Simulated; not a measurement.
NiO2 (charge −1): molecular dynamics

NiO2, charge −1, multiplicity 2, computed with UKS BLYP-d4/6-31G*.

The geometry comes from this level: PBE0-D4/def2-TZVPD. Figures and captions count atoms from 1; the log counts them from 0 in places.

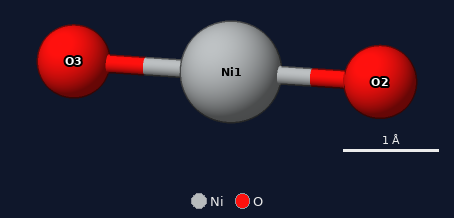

Figure 1. The starting structure (ball-and-stick view, seen at a tilt; atoms are numbered from 1 in the order of the input). Sticks mark near contacts.

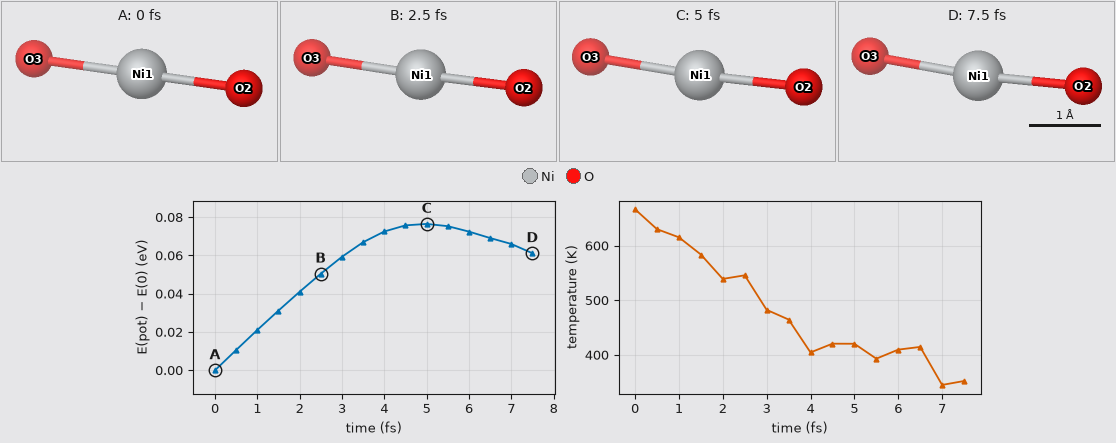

Figure 2. Frames of the molecular dynamics (ball-and-stick, seen at a tilt) above the curves, on which the letters mark them. The trajectory kept here has 16 frames over 7.5 fs. The temperature starts at 667 K, ranges from 345 to 667 K and averages 395 K over the second half. The potential energy ends 0.061 eV above its first value. After an unweighted best fit of the last frame on the first, the root-mean-square displacement is 0.04 Å.

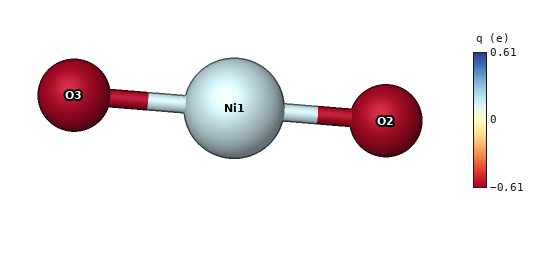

Figure 3. Mulliken charges, as the colour of each atom (ball-and-stick view, seen at an oblique angle; atoms are numbered from 1 in the order of the input). By element: Ni +0.16 and O −0.58 e.

The input that produced these results follows, with the program's output.

Input:
```yaml
crystal:
  periodic: [false, false, false]
  atoms:
    - {symbol: Ni, position_ang: [-0.025826, -0.013927, 0.000420]}
    - {symbol: O, position_ang: [-1.465854, -0.790581, 0.024000]}
    - {symbol: O, position_ang: [1.491681, 0.804508, -0.024411]}
basis:
  gaussian: {orbitals: "6-31G*"}
total_charge: -1
magnetization: {spin_polarized: true, initial_magnetization: 1}
hamiltonian: {xc: {name: BLYP}, dispersion: d4}
md: {timestep: 0.5 fs, n_steps: 15, ensemble: nvt_langevin, temperature: 1000, initial_velocities: maxwell_boltzmann, friction: 0.01, seed: 596}
scf: {omitted_lower_state_checks: [starts]}
```

Launched with:
```bash
dft run in.yaml --threads 4 --pin off --events-out ev --progress --plain --max-ram 3916MiB
```

What the program printed:
```
Functional definition: BLYP
  name "BLYP"
  cite "Becke, Phys. Rev. A 38, 3098 (1988) doi:10.1103/PhysRevA.38.3098"
  cite "Lee, Yang & Parr, Phys. Rev. B 37, 785 (1988) doi:10.1103/PhysRevB.37.785"
  parameter beta = 0.0042
  parameter a = 0.04918
  parameter b = 0.132
  parameter c = 0.2533
  parameter d = 0.349
  exchange = b88_x(beta = beta)
  correlation = lyp_c(a = a, b = b, c = c, d = d)
these checks for a lower state are left out or cut short: starts
633 factors; their error is unknown
mean field evaluation 1: about -44587.8825 eV, gradient 2.7e2 eV
mean field evaluation 2: about -43625.4171 eV, gradient 3.9e2 eV
mean field evaluation 4: about -44888.2951 eV, gradient 1.9e2 eV
mean field evaluation 8: about -45127.7709 eV, gradient 4.5e1 eV
mean field evaluation 16: about -45133.4190 eV, gradient 1.4e-1 eV
mean field evaluation 32: about -45133.2261 eV, gradient 6.7e0 eV
mean field -45133.37516117 eV, -1658.6209446725 hartree, gradient 2.3e-10 eV, S^2 0.967590; 0 other end points of the search recorded, 0 dependent functions left out
the calculation of the forces begins
reference -45133.37543369 eV, -1658.6209546876 hartree; 23, 22 occupied and 43, 44 virtual orbitals, 633 factors
md step     0: t =     0.00 fs  T =   666.7 K  F+E_penalty+E_count = -45133.48243827 eV  E_kin = 0.258520 eV  (375 SCF iters)
these checks for a lower state are left out or cut short: starts, cluster_reference, orbital_swaps, neighbouring_geometries, increment
633 factors; their error is unknown
mean field evaluation 64: about -45133.3647 eV, gradient 6.7e-2 eV
mean field -45133.36471023 eV, -1658.6205606077 hartree, gradient 2.0e-10 eV, S^2 0.972817; 0 other end points of the search recorded, 0 dependent functions left out
[... from here on the field's lines of each further geometry are left out, up to the last ...]
md step     1: t =     0.50 fs  T =   630.3 K  F+E_penalty+E_count = -45133.47183053 eV  E_kin = 0.244409 eV  (285 SCF iters, 3 dispersion substeps)
md step     2: t =     1.00 fs  T =   615.4 K  F+E_penalty+E_count = -45133.46135310 eV  E_kin = 0.238622 eV  (182 SCF iters, 3 dispersion substeps)
md step     3: t =     1.50 fs  T =   583.9 K  F+E_penalty+E_count = -45133.45123031 eV  E_kin = 0.226410 eV  (179 SCF iters, 3 dispersion substeps)
md step     4: t =     2.00 fs  T =   539.2 K  F+E_penalty+E_count = -45133.44138104 eV  E_kin = 0.209077 eV  (170 SCF iters, 3 dispersion substeps)
md step     5: t =     2.50 fs  T =   545.8 K  F+E_penalty+E_count = -45133.43194671 eV  E_kin = 0.211639 eV  (172 SCF iters, 3 dispersion substeps)
md step     6: t =     3.00 fs  T =   482.6 K  F+E_penalty+E_count = -45133.42311532 eV  E_kin = 0.187126 eV  (58 SCF iters, 3 dispersion substeps)
md step     7: t =     3.50 fs  T =   464.8 K  F+E_penalty+E_count = -45133.41549043 eV  E_kin = 0.180246 eV  (58 SCF iters, 3 dispersion substeps)
md step     8: t =     4.00 fs  T =   404.6 K  F+E_penalty+E_count = -45133.40989682 eV  E_kin = 0.156878 eV  (119 SCF iters, 3 dispersion substeps)
md step     9: t =     4.50 fs  T =   420.6 K  F+E_penalty+E_count = -45133.40669518 eV  E_kin = 0.163089 eV  (61 SCF iters, 3 dispersion substeps)
md step    10: t =     5.00 fs  T =   420.4 K  F+E_penalty+E_count = -45133.40594606 eV  E_kin = 0.163038 eV  (59 SCF iters, 3 dispersion substeps)
md step    11: t =     5.50 fs  T =   393.1 K  F+E_penalty+E_count = -45133.40712182 eV  E_kin = 0.152445 eV  (61 SCF iters, 3 dispersion substeps)
md step    12: t =     6.00 fs  T =   409.7 K  F+E_penalty+E_count = -45133.40996394 eV  E_kin = 0.158867 eV  (60 SCF iters, 3 dispersion substeps)
md step    13: t =     6.50 fs  T =   414.6 K  F+E_penalty+E_count = -45133.41332639 eV  E_kin = 0.160787 eV  (58 SCF iters, 3 dispersion substeps)
md step    14: t =     7.00 fs  T =   345.0 K  F+E_penalty+E_count = -45133.41641524 eV  E_kin = 0.133796 eV  (60 SCF iters, 3 dispersion substeps)
the calculation of the forces begins
reference -45133.31562148 eV, -1658.6187566293 hartree; 23, 22 occupied and 43, 44 virtual orbitals, 633 factors
these checks for a lower state are left out or cut short: starts
633 factors; their error is unknown
mean field -45133.31534710 eV, -1658.6187465459 hartree, gradient 8.6e-6 eV, S^2 1.015947; 0 other end points of the search recorded, 0 dependent functions left out
the calculation of the forces begins
reference -45133.31562148 eV, -1658.6187566293 hartree; 23, 22 occupied and 43, 44 virtual orbitals, 633 factors
md step    15: t =     7.50 fs  T =   352.2 K  F+E_penalty+E_count = -45133.42127589 eV  E_kin = 0.136588 eV  (39 SCF iters, 3 dispersion substeps)
Total energy: -45133.42155027 eV, -1658.6226494406 hartree
Atom 0 at    -0.032227     0.010020    -0.013213 Å, force     1.069381     0.438831     0.034294 eV/Å
Atom 1 at    -1.496035    -0.817318     0.082029 Å, force     1.412937     0.783379    -0.082392 eV/Å
Atom 2 at     1.525219     0.767887    -0.037765 Å, force    -2.482317    -1.222210     0.048098 eV/Å
Dipole moment:    -0.034684    -0.002481    -0.008485 e Å
Checks for a lower state left out: starts
```

Trajectory as extended XYZ (Å, eV, eV/Å), 16 frames, from step=0 to step=15:
```
3
Properties=species:S:1:pos:R:3:forces:R:3 step=0 time_fs=0.0 energy=-45133.48244 temperature=666.7
Ni   -0.0258   -0.0139    0.0004    2.2203   1.1980  -0.0380
O    -1.4659   -0.7906    0.0240    0.0335   0.0178   0.0003
O     1.4917    0.8045   -0.0244   -2.2538  -1.2158   0.0377
3
Properties=species:S:1:pos:R:3:forces:R:3 step=1 time_fs=0.5 energy=-45133.47183 temperature=630.3
Ni   -0.0270   -0.0128   -0.0001    2.2249   1.1950  -0.0408
O    -1.4675   -0.7931    0.0284    0.1113   0.0576  -0.0013
O     1.4968    0.8025   -0.0270   -2.3362  -1.2526   0.0421
3
Properties=species:S:1:pos:R:3:forces:R:3 step=2 time_fs=1.0 energy=-45133.46135 temperature=615.4
Ni   -0.0282   -0.0117   -0.0008    2.2175   1.1828  -0.0433
O    -1.4696   -0.7956    0.0325    0.1950   0.1017  -0.0030
O     1.5015    0.8001   -0.0293   -2.4125  -1.2845   0.0463
3
Properties=species:S:1:pos:R:3:forces:R:3 step=3 time_fs=1.5 energy=-45133.45123 temperature=583.9
Ni   -0.0293   -0.0106   -0.0016    2.1853   1.1565  -0.0446
O    -1.4721   -0.7980    0.0367    0.2952   0.1553  -0.0057
O     1.5060    0.7981   -0.0315   -2.4804  -1.3119   0.0502
3
Properties=species:S:1:pos:R:3:forces:R:3 step=4 time_fs=2.0 energy=-45133.44138 temperature=539.2
Ni   -0.0302   -0.0095   -0.0024    2.1357   1.1211  -0.0447
O    -1.4749   -0.8003    0.0412    0.4048   0.2147  -0.0094
O     1.5098    0.7964   -0.0336   -2.5404  -1.3358   0.0541
3
Properties=species:S:1:pos:R:3:forces:R:3 step=5 time_fs=2.5 energy=-45133.43195 temperature=545.8
Ni   -0.0312   -0.0081   -0.0032    2.0825   1.0830  -0.0437
O    -1.4776   -0.8027    0.0456    0.5108   0.2727  -0.0138
O     1.5133    0.7948   -0.0356   -2.5933  -1.3556   0.0575
3
Properties=species:S:1:pos:R:3:forces:R:3 step=6 time_fs=3.0 energy=-45133.42311 temperature=482.6
Ni   -0.0321   -0.0064   -0.0039    2.0252   1.0413  -0.0418
O    -1.4801   -0.8048    0.0495    0.6138   0.3294  -0.0187
O     1.5167    0.7931   -0.0372   -2.6390  -1.3707   0.0605
3
Properties=species:S:1:pos:R:3:forces:R:3 step=7 time_fs=3.5 energy=-45133.41549 temperature=464.8
Ni   -0.0328   -0.0045   -0.0046    1.9571   0.9930  -0.0386
O    -1.4826   -0.8066    0.0531    0.7171   0.3867  -0.0241
O     1.5199    0.7912   -0.0387   -2.6742  -1.3797   0.0628
3
Properties=species:S:1:pos:R:3:forces:R:3 step=8 time_fs=4.0 energy=-45133.40990 temperature=404.6
Ni   -0.0332   -0.0026   -0.0054    1.8726   0.9362  -0.0343
O    -1.4848   -0.8086    0.0568    0.8214   0.4452  -0.0303
O     1.5224    0.7892   -0.0401   -2.6940  -1.3814   0.0646
3
Properties=species:S:1:pos:R:3:forces:R:3 step=9 time_fs=4.5 energy=-45133.40669 temperature=420.6
Ni   -0.0334   -0.0007   -0.0061    1.7700   0.8700  -0.0283
O    -1.4869   -0.8107    0.0607    0.9267   0.5048  -0.0373
O     1.5241    0.7870   -0.0411   -2.6967  -1.3748   0.0656
3
Properties=species:S:1:pos:R:3:forces:R:3 step=10 time_fs=5.0 energy=-45133.40595 temperature=420.4
Ni   -0.0335    0.0013   -0.0068    1.6574   0.7986  -0.0206
O    -1.4888   -0.8125    0.0649    1.0262   0.5615  -0.0446
O     1.5251    0.7845   -0.0414   -2.6836  -1.3601   0.0652
3
Properties=species:S:1:pos:R:3:forces:R:3 step=11 time_fs=5.5 energy=-45133.40712 temperature=393.1
Ni   -0.0333    0.0033   -0.0077    1.5345   0.7227  -0.0108
O    -1.4906   -0.8140    0.0690    1.1219   0.6163  -0.0524
O     1.5255    0.7820   -0.0411   -2.6565  -1.3390   0.0632
3
Properties=species:S:1:pos:R:3:forces:R:3 step=12 time_fs=6.0 energy=-45133.40996 temperature=409.7
Ni   -0.0330    0.0052   -0.0088    1.4069   0.6446   0.0007
O    -1.4922   -0.8153    0.0727    1.2108   0.6673  -0.0602
O     1.5256    0.7788   -0.0402   -2.6177  -1.3119   0.0596
3
Properties=species:S:1:pos:R:3:forces:R:3 step=13 time_fs=6.5 energy=-45133.41333 temperature=414.6
Ni   -0.0328    0.0069   -0.0101    1.2954   0.5752   0.0120
O    -1.4934   -0.8161    0.0763    1.2823   0.7083  -0.0677
O     1.5259    0.7750   -0.0391   -2.5776  -1.2836   0.0557
3
Properties=species:S:1:pos:R:3:forces:R:3 step=14 time_fs=7.0 energy=-45133.41641 temperature=345.0
Ni   -0.0325    0.0084   -0.0116    1.1894   0.5099   0.0232
O    -1.4947   -0.8168    0.0796    1.3483   0.7463  -0.0752
O     1.5259    0.7714   -0.0384   -2.5377  -1.2562   0.0520
3
Properties=species:S:1:pos:R:3:forces:R:3 step=15 time_fs=7.5 energy=-45133.42128 temperature=352.2
Ni   -0.0322    0.0100   -0.0132    1.0694   0.4388   0.0343
O    -1.4960   -0.8173    0.0820    1.4129   0.7834  -0.0824
O     1.5252    0.7679   -0.0378   -2.4823  -1.2222   0.0481
```

Summary:

| quantity | value |
| --- | --- |
| outcome | finished |
| mean temperature over the second half | 395 K |
| trajectory | 15 steps, 7.5 fs |
| ensemble | nvt_langevin |
| temperature in the input | 1000 K |
| time step | 0.5 fs |
| potential energy (last step) | −45133.4216 eV |
| mean-field energy (last step) | −45133.3156 eV |
| dispersion energy (last step) | −0.1059 eV |
| ⟨S²⟩ (last step) | 1.016 |
| SCF solution under orbital rotations (last step) | stable |
| largest force (length of the vector) (last step) | 2.767 eV/Å |
| hardware | 4 threads of Arm Neoverse V2, 23 GiB of memory available, shared host |
| wall time | 46 s (CPU time 2.9 min) |
| peak memory | 0.14 GiB |

Remarks:

⟨S²⟩ is 1.02 against 0.75 for a pure state: the solution is spin-contaminated. So short a trajectory is not equilibrated. The logged temperature at the start can lie below the typed one, since it is counted over all degrees of freedom. The temperature stays far from the 1000 K of the thermostat over the second half: the run isn't equilibrated.
